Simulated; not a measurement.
# The valence band of IrO2 as photoemission sees it, part 4 of 4

Aim: the valence spectrum of IrO2 from He I to hard X-rays, and which orbitals make each feature.

From the literature, measured:
- Spin–orbit splitting, Ir 4f core level splitting (4f5/2 - 4f7/2), approximate: 3 eV (XPS, monochromatic Al K-alpha; sintered polycrystalline pellet, fractured in vacuum; core-level 4f splitting from peak positions, not a valence band splitting). “Anomalies in the electronic structure of a 5d transition metal oxide, IrO2”, 2021, arxiv:2109.12330.
- Band energy, d-band center of the valence band photoemission spectrum relative to the Fermi level: -2.78 eV (valence band photoemission, background-corrected; rutile Ir oxide reference; Centroid computed from the measured valence band spectrum; occupied states only, includes O 2p contribution, depends on background and integration range). “Sub-10-nm-sized Au@AuxIr1−x metal-core/alloy-shell nanoparticles as highly durable catalysts for acidic water splitting”, 2024, pmc:10914371.

DFT, PBE, plane-wave PAW, default files, scalar-relativistic (the session's first sound run).

So far. Step 4 (With a Hubbard U): The starting moments have collapsed: the run ends non-magnetic. Step 5 (With LDA): The starting moments have collapsed: the run ends non-magnetic.

## Step 6: Another Hubbard U: Ir 0.8 eV

This step: DFT, PBE+U, plane-wave PAW, default files, scalar-relativistic.

U isn't known exactly, so another value shows how far the peaks follow it.

File input.yaml:

```yaml
crystal:
  lattice:
    - [4.5051, 0.0, 0.0]
    - [0.0, 4.5051, 0.0]
    - [0.0, 0.0, 3.1586]
  atoms:
    - { symbol: Ir, position: [0.5, 0.5, 0.5], spin: 0.6 }
    - { symbol: Ir, position: [0.0, 0.0, 0.0], spin: -0.6 }
    - { symbol: O, position: [0.8077, 0.1923, 0.5] }
    - { symbol: O, position: [0.6923, 0.6923, 0.0] }
    - { symbol: O, position: [0.1923, 0.8077, 0.5] }
    - { symbol: O, position: [0.3077, 0.3077, 0.0] }
magnetization:
  spin_polarized: true
kpoints:
  mp_grid: { grid: [6, 6, 8] }
  band_path:
    path:
      - [[0.0, 0.0, 0.0], [0.0, 0.5, 0.0], [0.5, 0.5, 0.0], [0.0, 0.0, 0.0], [0.0, 0.0, 0.5], [0.0, 0.5, 0.5], [0.5, 0.5, 0.5], [0.0, 0.0, 0.5]]
      - [[0.0, 0.5, 0.0], [0.0, 0.5, 0.5]]
      - [[0.5, 0.5, 0.0], [0.5, 0.5, 0.5]]
    npoints: 10
scf:
  occupations: { method: fermi_dirac, width: 0.02 }
  n_extra_bands: 16
hamiltonian:
  xc: pbe
  pseudopotentials: { kind: paw }
  hubbard: [{ species: Ir, l: d, u_eff: 0.8 }]
output:
  forces: true
  stress: true
  dos:
    projected: true
    de: 0.05
    e_range: [-30, 12]
    nscf_kmesh: { grid: [10, 10, 14] }
  fatbands: true
```

Run with:

```sh
dft run input.yaml --threads 2 --pin off --max-ram 4096MiB --backend cpu --events-out ev --progress --plain --runs-dir out
```

Numbers of over 12 decimals in the logs are rounded to 6 here.

Log:

```text
[...]
Crystal: 6 atoms, lattice volume = 64.107 Å³
Basis set: ecut = 420 eV, 1243 PW (Γ), exchange–correlation on 64×64×48 points (8 copies of the dense FFT grid, shifted against one another)
Bands: 45, of which v1, the nominal top of the filled ones, is band 29 counted from 1 (28 counted from 0)
Symmetry: 8 space group operations
[...]
k-points: 65 of 288
[...]
Starting moments: Σ|m| = 1.2 μB on 2 of 6 sites
[...]
SCF iter   1: F=—  HF=-26133.773401 eV  |F-HF|=—  |Δ(HF+E_count)|=         —  Δρ=5.02e-2 (↑5.02e-2 ↓5.02e-2)  dr2=2.09e0  dr2_m=2.01e-1  M=0.000 μB ∫|m|=0.405 μB  β_m=0.30  ethr=3.10e-3  ⟨swp⟩=6.0  Hψ=23564  notcnv=0  defer=64
[...]
SCF iter  18: F=-26133.998237 eV  HF=-26133.998237 eV  |F-HF|=4.00e-11  |Δ(HF+E_count)|=  2.36e-10  Δρ=2.60e-7 (↑2.37e-7 ↓2.60e-7)  dr2=5.31e-11  dr2_m=2.86e-11  M=-0.000 μB ∫|m|=0.000 μB  ethr=1.00e-12  ⟨swp⟩=1.0  Hψ=12768  notcnv=0
SCF 1 converged in 18 iterations: F = -26133.998237 eV  dr2 = 5.31e-11
[...]
Starting moments: Σ|m| = 6 μB on 2 of 6 sites
SCF iter   1: F=—  HF=-26131.576595 eV  |F-HF|=—  |Δ(HF+E_count)|=         —  Δρ=1.06e-1 (↑1.06e-1 ↓1.06e-1)  dr2=1.82e0  dr2_m=5.44e0  M=0.000 μB ∫|m|=1.751 μB  β_m=0.30  ethr=3.10e-3  ⟨swp⟩=6.1  Hψ=23619  notcnv=0  defer=59
[...]
SCF iter  17: F=-26133.998237 eV  HF=-26133.998237 eV  |F-HF|=1.35e-10  |Δ(HF+E_count)|=   7.80e-9  Δρ=5.71e-7 (↑5.42e-7 ↓5.71e-7)  dr2=5.69e-10  dr2_m=4.76e-11  M=0.000 μB ∫|m|=0.000 μB  ethr=1.13e-11  ⟨swp⟩=1.0  Hψ=13982  notcnv=0
SCF 2 converged in 17 iterations: F = -26133.998237 eV  dr2 = 5.69e-10
[...]
SCF converged after 18 iterations
Magnetization: -0.0000 μB (29.0000 up, 29.0000 down)
Absolute magnetization: 0.0000 μB (∫|ρ↑−ρ↓|, with the PAW one-centre terms)
[...]
Per-site moments (μB) at R_I (Å): [(-9.468766473906167e-7, 0.808669), (8.949038033192498e-7, 0.808669), (-1.5863958005361174e-6, 0.808669), (1.5590907376542618e-6, 0.808669), (-1.5863958004885944e-6, 0.808669), (1.5590907376429279e-6, 0.808669)]
Free energy (F): -26133.998237 eV
[...]
Internal energy: -26133.994185 eV  (E = F + TS)
E sigma→0 (E₀):  -26133.996211 eV
Entropy (-TS):   -0.004052 eV (-0.675 meV/atom)
Fermi energy:    14.279154 eV
[...]
--- Forces (eV/Å), atoms counted from 1 ---
  atom   1  Ir     0.00000000     0.00000000     0.00000000
  atom   2  Ir    -0.00000000    -0.00000000     0.00000000
  atom   3  O      0.05868928    -0.05868928     0.00000000
  atom   4  O     -0.05868955    -0.05868955     0.00000000
  atom   5  O     -0.05868928     0.05868928     0.00000000
  atom   6  O      0.05868955     0.05868955     0.00000000
  max |Σ_I F_I| component: 6.94e-18 eV/Å
--- Stress (GPa, compression-positive) ---
        4.892599       0.000001       0.000000
        0.000001       4.892599       0.000000
        0.000000       0.000000       5.747433
  P = ⅓ Tr σ = 5.1775 GPa (51.775 kbar)
--- Band table (eV; the first three rows and the last of 130) ---
  k-point 0 ↑: bands = [... 25 lower, 11.8096, 11.8712, 11.9795, 12.1073, 15.3101, 15.5748, 18.6507, 18.6507, ... 12 higher]
  k-point 1 ↑: bands = [... 25 lower, 12.1448, 12.1502, 12.6952, 12.6952, 15.4134, 15.6596, 18.2504, 18.2504, ... 12 higher]
  k-point 2 ↑: bands = [... 25 lower, 12.4258, 12.5556, 13.6105, 13.6105, 14.9661, 16.3918, 17.5417, 17.5417, ... 12 higher]
  k-point 64 ↓: bands = [... 25 lower, 12.3459, 13.1002, 13.1002, 13.7963, 13.7964, 16.7962, 16.7962, 17.7771, ... 12 higher]
Occupation matrices written to <dir>
```

The job ended after 85 s (2 threads of Arm Neoverse V2, shared host; peak memory 1 GiB; 2.8 min of CPU time).

Numbers from this step:

```yaml
free_energy: -26133.9982 eV
energy_at_zero_smearing: -26133.9962 eV
smearing_term_ts: 0.004052 eV
fermi_energy: 14.28 eV
pressure: 5.178 GPa
share_of_occupied_states_in_no_projected_shell: 0.0051 of the occupied states in the window
dos_at_the_fermi_level: 3.002 states/eV/cell
```

The electronic bands at the labelled points (eV, zero at the Fermi level; # counts the bands kept):

```csv
point,up #15,up #16,up #17,up #18,down #15,down #16,down #17,down #18
Γ,-2.45,-2.34,-2.22,0.99,-2.45,-2.34,-2.22,0.99
X,-1.34,-1.34,-0.31,-0.31,-1.34,-1.34,-0.31,-0.31
M,-2.47,-2.47,0.21,0.21,-2.47,-2.47,0.21,0.21
Γ,-2.45,-2.34,-2.22,0.99,-2.45,-2.34,-2.22,0.99
Z,-0.70,-0.70,0.23,0.23,-0.70,-0.70,0.23,0.23
R,-1.96,-1.96,0.53,0.53,-1.96,-1.96,0.53,0.53
A,-1.22,-1.22,-0.53,-0.53,-1.22,-1.22,-0.53,-0.53
Z,-0.70,-0.70,0.23,0.23,-0.70,-0.70,0.23,0.23
jump to X,-1.34,-1.34,-0.31,-0.31,-1.34,-1.34,-0.31,-0.31
R,-1.96,-1.96,0.53,0.53,-1.96,-1.96,0.53,0.53
jump to M,-2.47,-2.47,0.21,0.21,-2.47,-2.47,0.21,0.21
A,-1.22,-1.22,-0.53,-0.53,-1.22,-1.22,-0.53,-0.53
```

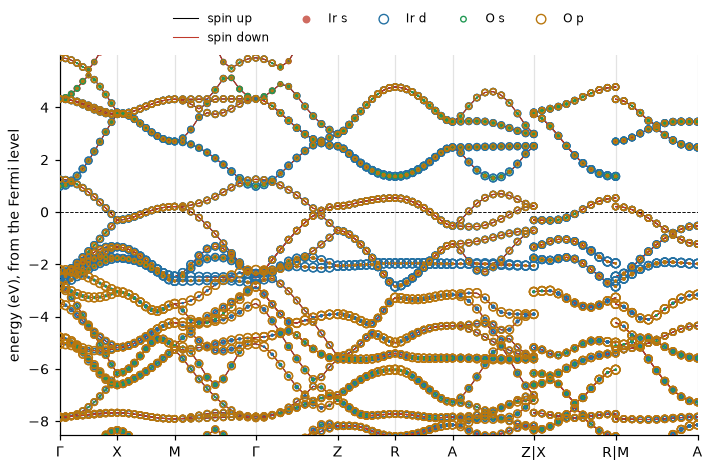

Electronic bands along the path; the two colours are the two spins; dots are coloured as in the legend, and their area grows with the weight.

The DOS has structure finer than the step of the table below, so its rows give means over 2.5 eV, whole bins alone (the curve runs from -22.6 to 11.9 eV). Peaks (eV: height): total -19.77: 6.69, -19.27: 14.3, -7.78: 14.5, -1.88: 10.2; O 2p -8.38: 3.46, -7.78: 8.58, -5.58: 4.48, -1.88: 1.76; Ir 5d -7.78: 5.67, -1.88: 8.18, 0.33: 1.79, 3.62: 1.79; Ir 6s 8.72: 0.618, 10.03: 0.597, 10.82: 0.776, 11.32: 0.555; Ir 6p* 9.53: 1.69, 10.93: 1.65, 11.82: 1.29.

* holds the states left over by the projection beside any projected weight of its own. Table of DOS by E, zero at the Fermi level; means over each step; values in states/eV/cell:

```csv
E (eV),total,O 2p,Ir 5d,Ir 6s,Ir 6p*,O 2s
-20.0,3.20,0.0169,0.254,0.195,0.0178,2.71
-17.5,0,0,0,0,0,0
-15.0,0,0,0,0,0,0
-12.5,0,0,0,0,0,0
-10.0,0.484,0.290,0.160,0.0268,0.00210,0.00552
-7.5,3.97,2.49,1.29,0.119,0.0288,0.0398
-5.0,4.14,2.99,1.02,0.0370,0.0523,0.0460
-2.5,3.80,1.46,2.25,0.0398,0.0296,0.0183
0.0,2.01,0.855,1.12,0.00912,0.0237,0.00651
2.5,2.00,0.539,1.18,0.0308,0.0450,0.198
5.0,1.30,0.530,0.624,0.0702,0.0258,0.0489
7.5,0.659,0.0915,0.0233,0.337,0.151,0.0566
10.0,2.14,0.156,0.0228,0.563,1.36,0.0359
```

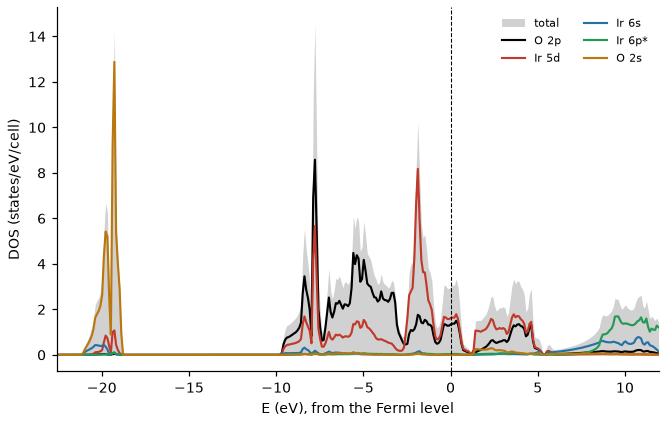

DOS against E.

Side by side:

```csv
quantity,this run,base run,difference
DOS at the Fermi level (states/eV/cell),3.002,3.032,-0.0300
```

## Step 7: Other settings

This step: DFT, PBE, plane-wave PAW, default files, scalar-relativistic; changed: kpoints.mp_grid.shift = [0.5, 0.5, 0.5], hamiltonian.hubbard = {"sites": [{"species": "Ir", "l": "d", "u_eff": 5.0}], "double_counting": "fll"}.

Some settings are changed to see whether the read-outs move.

input.yaml, the sections that differ from step 6:

```yaml
kpoints:
  mp_grid: { grid: [6, 6, 8], shift: [0.5, 0.5, 0.5] }
hamiltonian:
  xc: pbe
  pseudopotentials: { kind: paw }
  hubbard: { sites: [{ species: Ir, l: d, u_eff: 5.0 }], double_counting: fll }
output:
  forces: true
  stress: true
  dos:
    projected: true
    de: 0.05
    e_range: [-30, 12]
    nscf_kmesh: { grid: [10, 10, 14] }
# crystal, magnetization, scf: as in step 6
```

Log:

```text
[...]
Crystal: 6 atoms, lattice volume = 64.107 Å³
Basis set: ecut = 420 eV, 1243 PW (Γ), exchange–correlation on 64×64×48 points (8 copies of the dense FFT grid, shifted against one another)
Bands: 45, of which v1, the nominal top of the filled ones, is band 29 counted from 1 (28 counted from 0)
Symmetry: 8 space group operations
[...]
k-points: 48 of 288
[...]
Starting moments: Σ|m| = 1.2 μB on 2 of 6 sites
[...]
SCF iter   1: F=—  HF=-26125.472781 eV  |F-HF|=—  |Δ(HF+E_count)|=         —  Δρ=5.15e-2 (↑5.15e-2 ↓5.15e-2)  dr2=3.45e0  dr2_m=1.29e-1  M=-0.000 μB ∫|m|=0.696 μB  β_m=0.30  ethr=3.10e-3  ⟨swp⟩=6.0  Hψ=17421  notcnv=0  defer=25
[...]
SCF iter  18: F=-26127.817511 eV  HF=-26127.817511 eV  |F-HF|=1.03e-9  |Δ(HF+E_count)|=   2.20e-8  Δρ=1.05e-6 (↑1.05e-6 ↓1.00e-6)  dr2=1.53e-9  dr2_m=3.29e-10  M=-0.000 μB ∫|m|=0.780 μB  ethr=5.42e-11  ⟨swp⟩=2.0  Hψ=10710  notcnv=0
SCF 1 converged in 18 iterations: F = -26127.817511 eV  dr2 = 1.53e-9
[...]
Symmetry: 4 space group operations
k-points: 84 of 288
[...]
SCF iter   4: F=-26127.817511 eV  HF=-26127.817511 eV  |F-HF|=4.58e-10  |Δ(HF+E_count)|=   3.36e-8  Δρ=6.28e-7 (↑6.28e-7 ↓5.94e-7)  dr2=6.30e-10  dr2_m=9.35e-11  M=0.000 μB ∫|m|=0.780 μB  ethr=1.72e-10  ⟨swp⟩=1.0  Hψ=15792  notcnv=0
[...]
SCF converged after 18 iterations
Magnetization: -0.0000 μB (29.0000 up, 29.0000 down)
Absolute magnetization: 0.7801 μB (∫|ρ↑−ρ↓|, with the PAW one-centre terms)
[...]
Per-site moments (μB) at R_I (Å): [(0.190350, 0.808669), (-0.190350, 0.808669), (0.038814, 0.808669), (-0.038814, 0.808669), (0.038814, 0.808669), (-0.038814, 0.808669)]
Free energy (F): -26127.817511 eV
[...]
Internal energy: -26127.815375 eV  (E = F + TS)
E sigma→0 (E₀):  -26127.816443 eV
Entropy (-TS):   -0.002137 eV (-0.356 meV/atom)
Fermi energy:    13.743553 eV
[...]
--- Forces (eV/Å), atoms counted from 1 ---
  atom   1  Ir     0.00000000     0.00000000     0.00000000
  atom   2  Ir    -0.00000000    -0.00000000     0.00000000
  atom   3  O     -0.12676166     0.12676166     0.00000000
  atom   4  O      0.12676171     0.12676171     0.00000000
  atom   5  O      0.12676166    -0.12676166     0.00000000
  atom   6  O     -0.12676171    -0.12676171     0.00000000
  max |Σ_I F_I| component: 8.33e-17 eV/Å
--- Stress (GPa, compression-positive) ---
        7.885337       0.000001       0.000000
        0.000001       7.885337       0.000000
        0.000000       0.000000       8.278125
  P = ⅓ Tr σ = 8.0163 GPa (80.163 kbar)
--- Band table (eV; the first three rows and the last of 96) ---
  k-point 0 ↑: bands = [... 25 lower, 11.3734, 11.4598, 11.9012, 12.0219, 14.8776, 15.8920, 18.5286, 18.7911, ... 12 higher]
  k-point 1 ↑: bands = [... 25 lower, 11.5791, 11.8141, 12.3072, 12.6522, 14.5922, 16.4006, 17.8202, 18.1603, ... 12 higher]
  k-point 2 ↑: bands = [... 25 lower, 11.2874, 11.9577, 13.1109, 13.2510, 14.1934, 16.8625, 17.2830, 17.5548, ... 12 higher]
  k-point 47 ↓: bands = [... 25 lower, 11.0901, 12.1223, 12.3473, 12.8385, 13.6664, 16.6840, 17.2213, 17.9715, ... 12 higher]
Occupation matrices written to <dir>
```

It took 81 s on 2 threads; peak memory 1.4 GiB; 2.7 min of CPU time.

Numbers from this step:

* free energy: -26127.8175 eV
* energy at zero smearing: -26127.8164 eV
* smearing term TS: 0.002137 eV
* Fermi energy: 13.74 eV
* absolute magnetization: 0.7801 μB
* site moments: 0.1904, -0.1904, 0.03881, -0.03881, 0.03881, -0.03881 μB
* pressure: 8.016 GPa
* share of occupied states in no projected shell: 0.005 of the occupied states in the window
* DOS at the Fermi level: 1.794 states/eV/cell

Maxima picked by a test of local sharpness, so broad peaks and shoulders can be missing; peaks within 0.45 eV of a curve's cut are left out. Valence peaks, by row:

```csv
photon energy (eV),binding energy (eV),height (% of the maximum within 13 eV),main shell,its share (%)
40.8,18.8,33.09,O 2s,62.66
40.8,7.3,86.95,Ir 5d,53.97
40.8,4.95,100,Ir 5d,50.17
40.8,2.35,93.42,Ir 5d,51.77
100,18.75,118.1,O 2s,94.81
100,7.3,82.87,O 2p,73.13
100,4.95,100,O 2p,75.17
100,2.25,92.06,O 2p,75.84
1487,18.75,123,O 2s,83.02
1487,7.3,84.43,Ir 5d,95.44
1487,4.9,91.62,Ir 5d,94.13
1487,3,100,Ir 5d,96.62
5950,18.8,78.52,O 2s,70.79
5950,7.3,84.12,Ir 5d,97.36
5950,4.9,90.25,Ir 5d,97.13
5950,3,100,Ir 5d,98.2
```

Spectra as before, but with a recipe of its own (widths, and in some runs the light), which changes peak heights and what is resolved: Gaussian 0.6 eV, Lorentzian 0.2 eV plus 0 times the binding energy, unpolarised light, analyser at 90°, Fermi edge at 77 K; some photon energies differ too.

Side by side:

```csv
quantity,this run,base run,difference
DOS at the Fermi level (states/eV/cell),1.7937,3.032,-1.24
```

## Step 8: Another try

In this try the input is made faulty on purpose, to show what that does.

This step: DFT, PBE, plane-wave PAW, default files, scalar-relativistic; changed: scf.n_extra_bands = 0, scf.occupations = {"method": "fermi_dirac", "width": 0.3}, scf.max_iter = 100.

input.yaml, the sections that differ from step 7:

```yaml
kpoints:
  mp_grid: { grid: [6, 6, 8] }
scf:
  occupations: { method: fermi_dirac, width: 0.3 }
  n_extra_bands: 0
  max_iter: 100
hamiltonian:
  xc: pbe
  pseudopotentials: { kind: paw }
# crystal, magnetization, output: as in step 7
```

Log:

```text
Error: inconsistent input (scf.n_extra_bands, scf.occupations.method): n_bands = 29 leaves no empty band above the 29 bands per channel that the deck's 58 electrons occupy, and the occupations search for the Fermi level (a smearing at a finite width, or tetrahedra): a level found among occupied bands alone can fill a metal as an insulator; raise scf.n_extra_bands until at least 30 bands are solved (omitted, it auto-derives to 38) (see scf.n_extra_bands in the input reference)
```

It took 0.05 s on 2 threads; peak memory 0.074 GiB.

The input was rejected at the start.

The program's message: “Error: inconsistent input (scf.n_extra_bands, scf.occupations.method): n_bands = 29 leaves no empty band above the 29 bands per channel that the deck's 58 electrons occupy, and the occupations search …”

The change that led to it: scf.n_extra_bands = 0 and scf.occupations = {"method": "fermi_dirac", "width": 0.3}.

## Step 9: Results

| Quantity | Value |
| --- | --- |
| least gap on the mesh and the path | under 0.05 eV or none |
| strongest listed peak within 13 eV of the zero, at 1486.7 eV | 1.7 eV binding, mostly Ir 5d |
| strongest listed peak within 13 eV of the zero, at 21.2 eV | 1.7 eV binding, mostly Ir 5d |
| Ir 5d centre of the filled part | -4.59 eV (7.1 states an atom) |
| PBE (69 s on 2 threads) | no clear gap, highest Al Kα peak within 13 eV at 1.7 eV (Ir 5d) |
| spin–orbit (4.9 min on 2 threads) | no clear gap, highest Al Kα peak within 13 eV at 1.9 eV (Ir 5d) |
| +U (2.3 min on 2 threads) | no clear gap, highest Al Kα peak within 13 eV at 2.1 eV (Ir 5d) |
| LDA (61 s on 2 threads) | no clear gap, highest Al Kα peak within 13 eV at 1.7 eV (Ir 5d) |
| another hubbard u (85 s on 2 threads) | no clear gap, highest Al Kα peak within 13 eV at 1.9 eV (Ir 5d) |
| other settings (81 s on 2 threads) | no clear gap, highest Al Kα peak within 13 eV at 3.0 eV (Ir 5d) |

IrO2 is without a gap at the base level, and its valence spectrum changes with photon energy as the shells' cross sections do. At 1486.7 eV the valence spectrum has its highest listed peaks within 13 eV at 0.3 eV (Ir 5d), 1.7 eV (Ir 5d) and 8.0 eV (Ir 5d). The shell named is the one with most of the intensity, cross sections included, not always the one with most states there. No difference from the measured values is worked out, since they weren't matched one to one with these outputs. At 21.2 eV the area is led by O 2p (54 %), at 5414.7 eV by Ir 5d (85 %). These are Kohn–Sham levels; self-energy shifts and satellites are missing. Each run has its own recipe for the spectra (widths, photon energies, in some runs the light), so peak heights and places can differ between runs for that reason too.

[Logs are printed without paths, hosts, clocks, repeated set-up lines and the standing remarks that a program may print on its own settings, such as how far it seeks lower states.]

[Hosts, paths, dates, database ids (printed as entryN), source tags and the programs' standing remarks are cut or masked in the printed files.]

[Maps of the electrostatic potential energy from the program leave out the sawtooth potential of an applied field or a dipole correction, so their vacuum need not be flat; work functions include it.]

[Peak lists hold at most the 14 tallest peaks of each spectrum; further lines can be left out.]
